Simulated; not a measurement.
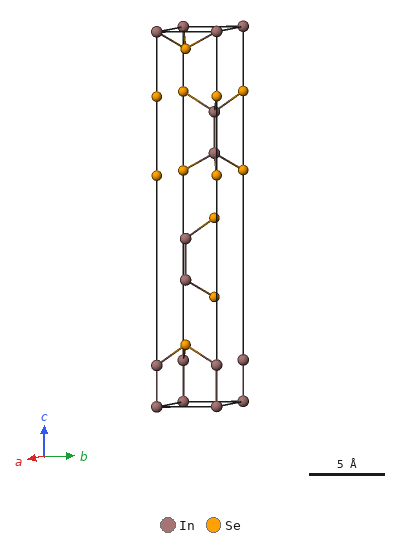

Fig. 1: The structure as given in the input (ball-and-stick view of the cell 3 times as large as that of the calculation, set on its symmetry axes, seen at an oblique angle). An atom can appear more than once, as a periodic image.

## Run report: InSe, Wannier-function calculation

System: InSe (R3m, 4 atoms in the cell).
Method: maximally localised Wannier functions of PBE bands, plane waves, PAW, no spin polarisation.

The structure derives from an entry of the Crystallography Open Database. The geometry comes from this level: r2scan-rvv10. It belongs to a series of runs on one base structure; here: anion s p.

Input file:
```yaml
crystal:
  lattice:
    - [2.0105578949, 1.1607961418, 8.4106659994]
    - [-2.0105578949, 1.1607961418, 8.4106659994]
    - [0.0, -2.3215922836, 8.4106659994]
  atoms:
    - { symbol: In, position: [0.0004771579, 0.0004771579, 0.0004771579] }
    - { symbol: In, position: [0.1108703957, 0.1108703957, 0.1108703957] }
    - { symbol: Se, position: [0.6169580853, 0.6169580853, 0.6169580853] }
    - { symbol: Se, position: [0.8276943611, 0.8276943611, 0.8276943611] }
kpoints:
  mp_grid: { grid: [6, 6, 6] }
  band_path:
    path:
      - [[0.0, 0.0, 0.0], [-0.5, -0.5, -0.5], [-0.5, -0.179365384675, -0.820634615325]]
      - [[-0.179365384675, 0.179365384675, -0.5], [1.882169029005e-16, 1.882169029005e-16, -0.5], [0.0, 0.0, 0.0], [2.010532755612e-16, 0.3396826923375, -0.3396826923375]]
      - [[-0.3396826923375, 2.141000820399e-16, -0.6603173076625], [-0.5, 2.129237777107e-16, -0.5], [0.0, 0.0, 0.0]]
    npoints: 10
hamiltonian:
  xc: pbe
scf:
  occupations: { method: fixed }
  n_extra_bands: 6
output:
  forces: false
  stress: false
  eigenvalues: true
  wannier:
    kmesh: [4, 4, 4]
    projections: [{ species: Se, l: s, shell: 4 }, { species: Se, l: p, shell: 4 }]
    minimise: true
    write_hr: true
    conv_tol: 1.0e-08
    max_iter: 3000
  write_density: true
  write_potential: true
  elf: true
  volumetric_format: npy
```

File wannier.win:
```
! dft wannier90 interface
! projections by site (counted from 0) and shell: 2 4S, 3 4S, 2 4P, 3 4P
! states of the run's bands (counted from 1): 21-22, 24-29
! their least projectability: 0.3019
num_bands = 8
num_wann  = 8
num_iter  = 2000
conv_tol = 1e-8
conv_window = 5
guiding_centres = true
ws_search_size = 3 2 2
write_hr = true

begin unit_cell_cart
Ang
       2.0105578948637635        1.160796141820921             8.4106659994
      -2.0105578948637635        1.160796141820921             8.4106659994
                      0.0       -2.321592283641842             8.4106659994
end unit_cell_cart

begin atoms_frac
In              0.0004771579             0.0004771579             0.0004771579
In              0.1108703957             0.1108703957             0.1108703957
Se              0.6169580853             0.6169580853             0.6169580853
Se              0.8276943611             0.8276943611             0.8276943611
end atoms_frac

mp_grid = 4 4 4
```

Hardware: 4 threads of Arm Neoverse V2, 24 GiB of memory available, shared host.

Command:
```bash
dft run input.yaml --threads 4 --pin off --max-ram 3686MiB --backend cpu --events-out ev --progress --plain --runs-dir out
```

Log:
```
basis.fft_grid_basis auto: the FFT boxes are laid along the combinations [[1, -1, 0], [0, 1, 0], [0, -1, 1]] of the cell's own vectors, 4.021, 8.725 and 4.021 Å long. The dense box has 27×60×27 points. Along the cell's own vectors, as sized, it would have 60×60×60, 4.94 times as many. Of the 6 symmetry operations that the crystal satisfies within crystal.symmetry.tolerance (time reversal apart; of a slab, those that keep its plane) the dense box along the cell's own vectors carries 6, and the one as laid loses 4 of those. basis.fft_grid_basis: typed keeps the cell's own vectors: state it where this run's energies or levels are differenced outside the engine with another run's, or held beside a run that keeps those vectors. Those combinations have planes normal to reciprocal vector 3, as the cell's own vectors have. Each planar average written beside output.write_density, output.write_potential has a row for each plane of the box: 27. The volumetric files lie along those combinations, not along the cell's own vectors: a cube or XSF file states them, and fields.json those of NumPy files.
scf.n_extra_bands = 6 over 29 filled bands (N_el = 58.0): the run solves 35 bands
Engine: dft, aarch64-unknown-linux-gnu
Pseudopotentials: kind: paw
Pseudopotential: In, paw, valence charge 13, recommended cutoff 420 eV (normal), In.paw
Pseudopotential: Se, paw, valence charge 16, recommended cutoff 420 eV (normal), Se.paw
Functional definition: PBE
  parameter kappa = 0.804
  parameter beta = 0.06672455060314922
  exchange = pbe_x(kappa = kappa, mu = beta*pi^2/3)
  correlation = pbe_c(beta = beta)
Crystal: 4 atoms, lattice volume = 117.775 Å³
Basis set: ecut = 420 eV, 2309 PW (Γ), FFT grids on a1−a2, a2, −a2+a3
Bands: 35, of which v1, the nominal top of the filled ones, is band 29 counted from 1 (28 counted from 0)
Symmetry: 6 space group operations
Space group: R3m (ITA 160), of the structure as read, at distance tolerance 4.9e-5 Å
k-points: 32 of 216 (time reversal used)
Non-local potential: In, projectors of the file, l = 0: 2, l = 1: 2, l = 2: 2, l = 3: 2
Non-local potential: Se, projectors of the file, l = 0: 2, l = 1: 2, l = 2: 3, l = 3: 1
PAW form: soft (Blöchl's): semilocal exchange-correlation on the pseudo side does not see the compensation charge
PAW one-centre angular grid: In, 590 points (default); XC on 64 Gauss nodes
PAW one-centre angular grid: Se, 590 points (default); XC on 64 Gauss nodes
Initial density: superposition of atomic densities (neutral atoms: chi_scale 0, normalization atom), corrected by the library's trained network
Initial wavefunctions: pseudopotential atomic-orbital guess
Functional: x = pbe(κ = 0.804, μ = 0.2195149727645171), c = pbe(β = 0.06672455060314922)
SCF iter   1: F=—  HF=-22135.882739 eV  |F-HF|=—  |Δ(HF+E_count)|=         —  Δρ=1.59e-3  dr2=8.37e-3  ethr=1.77e-3  ⟨swp⟩=4.9  Hψ=3814  notcnv=0  defer=128
preconditioner: auto → Resta (q_TF=auto, 2.424 Å⁻¹)  ε∞=3.3  [insulator: Δε(μ)=0.393 eV  Ē_g=13.979 eV  n_scr=30 (ndim 8)  ℏωp=21.1 eV  f_vac=0.090  ε∞_Penn≈3.3]
SCF iter   2: F=—  HF=-22135.878919 eV  |F-HF|=—  |Δ(HF+E_count)|=   3.82e-3  Δρ=7.46e-4  dr2=5.49e-4  ethr=1.44e-5  ⟨swp⟩=2.3  Hψ=2045  notcnv=0  defer=128
SCF iter   3: F=—  HF=-22135.878960 eV  |F-HF|=—  |Δ(HF+E_count)|=   4.16e-5  Δρ=3.62e-4  dr2=1.41e-4  ethr=9.46e-7  ⟨swp⟩=2.1  Hψ=1738  notcnv=0  defer=128
SCF iter   4: F=—  HF=-22135.879051 eV  |F-HF|=—  |Δ(HF+E_count)|=   9.10e-5  Δρ=1.20e-4  dr2=1.99e-5  ethr=2.44e-7  ⟨swp⟩=2.0  Hψ=1354  notcnv=0  defer=112
SCF iter   5: F=—  HF=-22135.879067 eV  |F-HF|=—  |Δ(HF+E_count)|=   1.59e-5  Δρ=2.83e-5  dr2=1.81e-6  ethr=3.43e-8  ⟨swp⟩=2.0  Hψ=2010  notcnv=0  defer=39
SCF iter   6: F=—  HF=-22135.879069 eV  |F-HF|=—  |Δ(HF+E_count)|=   1.40e-6  Δρ=7.93e-6  dr2=1.07e-7  ethr=3.12e-9  ⟨swp⟩=2.0  Hψ=2010  notcnv=0  defer=39
SCF iter   7: F=-22135.879069 eV  HF=-22135.879069 eV  |F-HF|=3.39e-9  |Δ(HF+E_count)|=   1.66e-7  Δρ=2.45e-6  dr2=6.85e-9  ethr=1.72e-10  ⟨swp⟩=8.2  Hψ=3791  notcnv=0
SCF 1 converged in 7 iterations: F = -22135.879069 eV  dr2 = 6.85e-9
  greatest PAW one-centre occupation: 1.000 electrons in one spin orbital (limit 2), on the Se atom at site 3 (counted from 0), in its partial waves of l = 2
NSCF: frozen V_eff on 73 k-points
NSCF: frozen V_eff on 16 k-points
the Wannier pass solved 16 of the 64 points of its mesh, and has the states at the others by symmetry: states obtained by the crystal's operations at points that were solved too leave a residual of 3.05e-13 eV (read by the count's bands and the next), within 1.11e-5 eV
SCF converged after 7 iterations
Free energy (F): -22135.879069 eV
Harris-Foulkes:  -22135.879069 eV  (|F-HF|=3.39e-9)
Internal energy: -22135.879069 eV  (E = F + TS)
E sigma→0 (E₀):  -22135.879069 eV
Fermi energy:    7.207297 eV
--- Per-component energies (eV) ---
  E_band       = -917.309003
  E_kinetic    = 723.149068
  E_local      = -7932.974156  (includes V_loc(G=0)·N_el)
  E_nonlocal   = -457.109055
  E_hartree    = 3656.783658
  E_xc         = -638.933371
  E_vxc        = -394.780802  (∫ρ·V_xc dr)
  E_paw        = -12132.688037  (= ΣΔE_a)
  E_vpaw       = -169.163763  (= ΣTr[D̂ρ^β])
  E_aug_tail   = -0.001152  (compensation charges beyond the density's cutoff)
  E_ewald      = -5354.106024
  E_smearing   = -0.000000  (= −TS)
  E_closure    = 0.000000  (closes the sum)
  Σ components = -22135.879069   (vs F -22135.879069, Δ=0.00e0)
--- Band table (eV; the first three rows and the last of 32) ---
  k-point 0: bands = ["-40.2581", "-40.2581", "-40.2559", "-40.2559", "-40.2281", "-40.2281", "-40.2271", "-40.2271", "-40.2170", "-40.2164", "-7.6174", "-7.4259", "-7.4259", "-7.3407", "-7.3407", "-7.3302", "-7.3302", "-7.1503", "-7.1503", "-7.1347", "-6.3128", "-5.9148", "0.8960", "3.8109", "5.7098", "5.8785", "5.8785", "5.9623", "5.9623", "8.8420", "9.2657", "11.5039", "11.5039", "12.4988", "12.6635"]
  k-point 1: bands = ["-40.2581", "-40.2580", "-40.2559", "-40.2558", "-40.2281", "-40.2281", "-40.2271", "-40.2271", "-40.2169", "-40.2163", "-7.6231", "-7.5105", "-7.4397", "-7.4225", "-7.3374", "-7.3222", "-7.3163", "-7.1902", "-7.1525", "-7.0631", "-6.0263", "-5.6745", "1.0737", "3.3059", "4.4840", "5.3704", "5.5636", "5.6869", "6.1672", "9.3005", "9.8943", "10.8657", "11.7389", "11.7761", "13.0337"]
  k-point 2: bands = ["-40.2581", "-40.2579", "-40.2559", "-40.2557", "-40.2281", "-40.2281", "-40.2271", "-40.2271", "-40.2169", "-40.2163", "-7.6989", "-7.5803", "-7.5559", "-7.4217", "-7.3514", "-7.2853", "-7.2818", "-7.2093", "-7.1563", "-7.0062", "-5.4319", "-5.1770", "1.1186", "2.1874", "3.4098", "5.0716", "5.1119", "5.1820", "5.9989", "8.7220", "9.2348", "11.0067", "11.4209", "11.9257", "13.6948"]
  k-point 31: bands = ["-40.2581", "-40.2581", "-40.2559", "-40.2559", "-40.2281", "-40.2281", "-40.2271", "-40.2271", "-40.2170", "-40.2164", "-7.6174", "-7.4261", "-7.4261", "-7.3406", "-7.3406", "-7.3302", "-7.3302", "-7.1502", "-7.1502", "-7.1424", "-6.1669", "-6.0691", "1.2258", "2.9425", "5.8050", "5.8050", "6.0426", "6.0426", "7.2073", "7.6063", "9.3127", "11.4239", "11.4239", "12.7859", "12.7859"]
Wannier search: line search 1 of at most 3000: gauge-dependent spread (as the search counts it) 5.9498734 Å², largest recent change 9.4e-1 Å² and fall left 8.3e-2 Å² against conv_tol 1.0e-8 Å², 0 stops escaped
```

File rho_z.tsv:
```
# z_ang	rho[e/angstrom^3]
# format = dft-planar-average/11
# lattice	2.010557895	1.160796142	8.410665999
# lattice	-2.010557895	1.160796142	8.410665999
# lattice	0.000000000	-2.321592284	8.410665999
# sites	4
# site	49	0.000000000	0.000000000	0.012039647
# site	49	0.000000000	0.000000000	2.797481602
# site	34	0.000000000	0.000000000	15.567085173
# site	34	0.000000000	0.000000000	20.884382462
0.000000	6.827110e-1
0.323156	6.893796e-1
0.646311	6.661591e-1
0.969467	6.046464e-1
1.292622	5.118852e-1
1.615778	4.056105e-1
1.938933	3.051252e-1
2.262089	2.241551e-1
2.585244	1.683952e-1
2.908400	1.375848e-1
3.231555	1.272901e-1
3.554711	1.340716e-1
3.877866	1.618119e-1
4.201022	2.229782e-1
4.524177	3.340092e-1
4.847333	4.894398e-1
5.170488	6.301463e-1
5.493644	6.767840e-1
5.816799	6.237298e-1
6.139955	5.602250e-1
6.463110	5.770374e-1
6.786266	6.784186e-1
7.109421	7.813412e-1
7.432577	8.016006e-1
7.755732	7.453856e-1
8.078888	6.864076e-1
8.402043	6.701786e-1
```

File v_z.tsv:
```
# z_ang	v_es[eV]	v_tot[eV]
# format = dft-planar-average/11
# xc	pbe
# density_cutoff_ev	1680
# datasets	In=:simpson_from_first_knot:soft	Se=:simpson_from_first_knot:soft
# lattice	2.010557895	1.160796142	8.410665999
# lattice	-2.010557895	1.160796142	8.410665999
# lattice	0.000000000	-2.321592284	8.410665999
# sites	4
# site	49	0.000000000	0.000000000	0.012039647
# site	49	0.000000000	0.000000000	2.797481602
# site	34	0.000000000	0.000000000	15.567085173
# site	34	0.000000000	0.000000000	20.884382462
0.000000	1.234851e0	-9.412355e0
0.323156	1.343706e0	-9.136855e0
0.646311	1.802661e0	-8.388125e0
0.969467	2.478038e0	-7.308244e0
1.292622	3.263396e0	-6.034841e0
1.615778	4.167146e0	-4.600342e0
1.938933	5.177056e0	-3.068259e0
2.262089	6.199152e0	-1.579850e0
2.585244	7.105023e0	-2.908386e-1
2.908400	7.777049e0	6.457333e-1
3.231555	8.143774e0	1.128903e0
3.554711	8.236124e0	1.196209e0
3.877866	8.193357e0	1.012139e0
4.201022	8.108874e0	7.060812e-1
4.524177	7.952503e0	2.700284e-1
4.847333	7.633227e0	-3.773160e-1
5.170488	7.128394e0	-1.225069e0
5.493644	6.557943e0	-2.118191e0
5.816799	6.032944e0	-2.941279e0
6.139955	5.543104e0	-3.715379e0
6.463110	4.994641e0	-4.539801e0
6.786266	4.379954e0	-5.436158e0
7.109421	3.783386e0	-6.318729e0
7.432577	3.213970e0	-7.136927e0
7.755732	2.620677e0	-7.918465e0
8.078888	2.002686e0	-8.660606e0
8.402043	1.486426e0	-9.217622e0
```

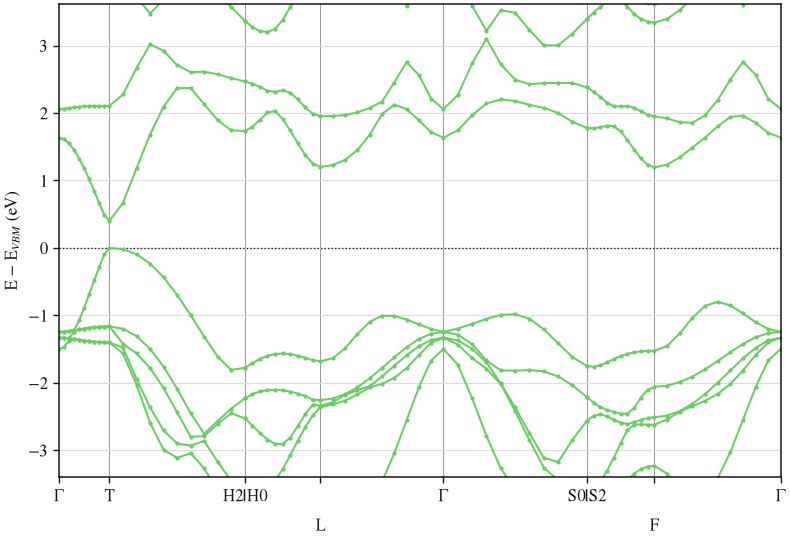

Fig. 2: Band structure along Γ–T–H2|H0–L–Γ–S0|S2–F–Γ, with energies from the valence-band top. There is a gap of 0.40 eV on this path, direct, at T.

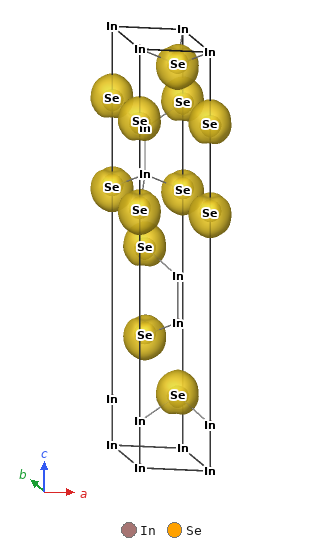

Fig. 3: Isosurface of the electron localisation function at 0.7 (yellow), seen at an oblique angle. Only the valence region is drawn (cores and ρ < 0.01 e/Å³ removed). Sticks mark near contacts. The outline is the cell set on symmetry axes. Values along the shortest contacts: In–Se (2.64 Å): the ELF is about 0.50 at the midpoint. In–In (2.79 Å): the ELF is about 0.55 at the midpoint. Core electrons are frozen (PAW), so the fields are smoothed inside the atomic spheres.

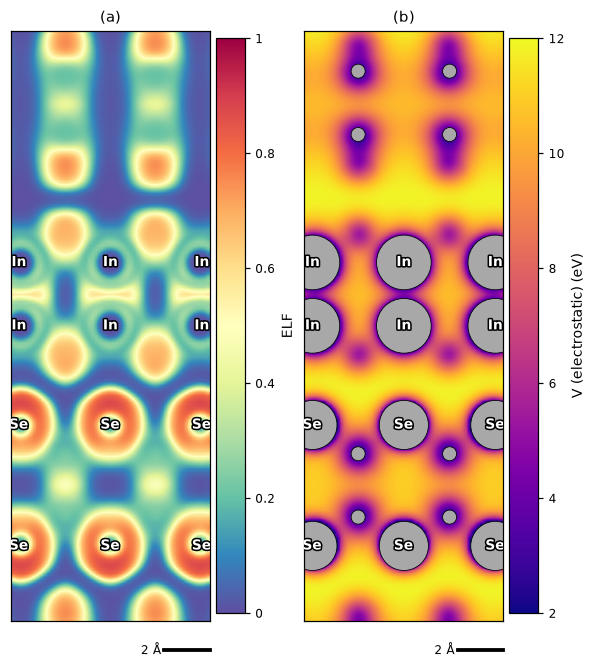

Fig. 4: (a) ELF; (b) electrostatic potential energy of an electron on the (100) plane of the conventional cell. Grey discs, where drawn, cover atomic cores. The section cuts through In and Se sites. In–In (2.79 Å): the ELF is about 0.55 at the midpoint. Outside the cores the potential energy rises away from the atoms and is highest about 2.1 Å from the nearest atoms; outside the discs it spans about 10 eV, and its zero is arbitrary.

Summary:

- outcome: converged
- space group (tolerance 0.01 Å): R3m (160)
- electrons treated: 58
- free energy: −22135.8791 eV
- total spread of the Wannier functions: 25.841 Å²
- Fermi energy: 7.207 eV
- gap on the k-point mesh: 0.40 eV
- wall time: 6.8 s (CPU time 26 s)
- peak memory: 0.5 GiB
